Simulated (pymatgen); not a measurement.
# X-ray and neutron powder patterns of FeCu₂SiS₄

FeCu₂SiS₄ (space group Pmn2₁, No. 31), a = 7.393 Å, b = 6.387 Å and c = 6.130 Å (computed by DFT). Both patterns were computed from this one structure by kinematic theory, for Cu Kα radiation (1.5418 Å) and neutrons of 1.494 Å (nuclear scattering alone). The axis d doesn’t depend on the wavelength, so lines of the same planes stand at the same place.

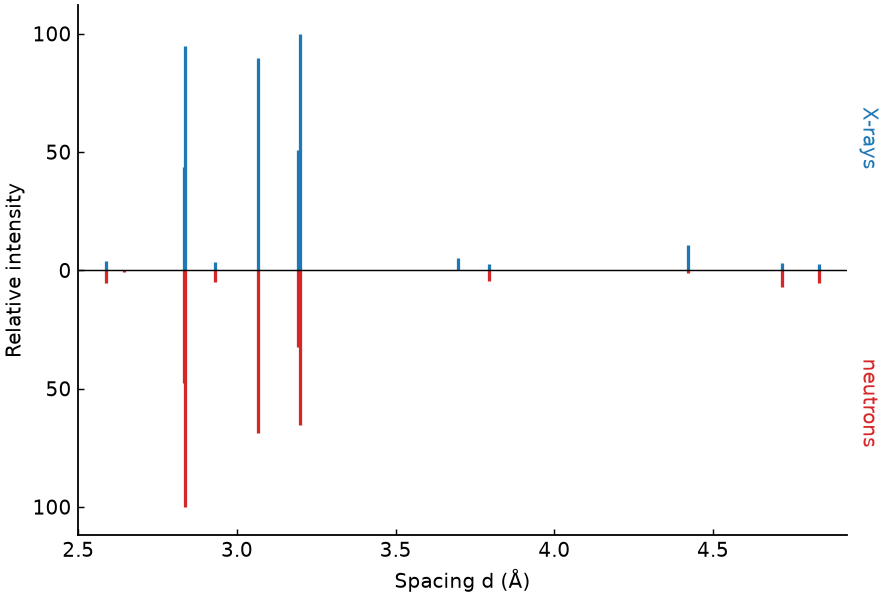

In the range that both cover, (210) (d = 3.199 Å) is the strongest line with X-rays and (211) (d = 2.836 Å) with neutrons. (210) goes from 100 % with X-rays to 65 % with neutrons. X-rays scatter from electrons, so Cu with 29 of them outweighs Si with 14, and the atoms' scattering falls off towards small d. Neutrons scatter from nuclei, without such a fall-off, and with scattering lengths that have nothing to do with the number of electrons: 7.7 fm for Cu, 9.4 fm for Fe, 2.8 fm for S and 4.1 fm for Si. Both patterns are scaled to their strongest line in the range shown; lines under about 2 % are missing. The structure is taken as given: this run doesn't tell whether it is the form that the compound takes at room conditions.

Measured cost of the runs behind these results (pymatgen, FeCu2SiS4), all on 1 thread of Arm Neoverse V1, shared host:

| run | wall time |
| --- | --- |
| X-ray powder pattern | 1.5 s |
| neutron powder pattern | 1.5 s |
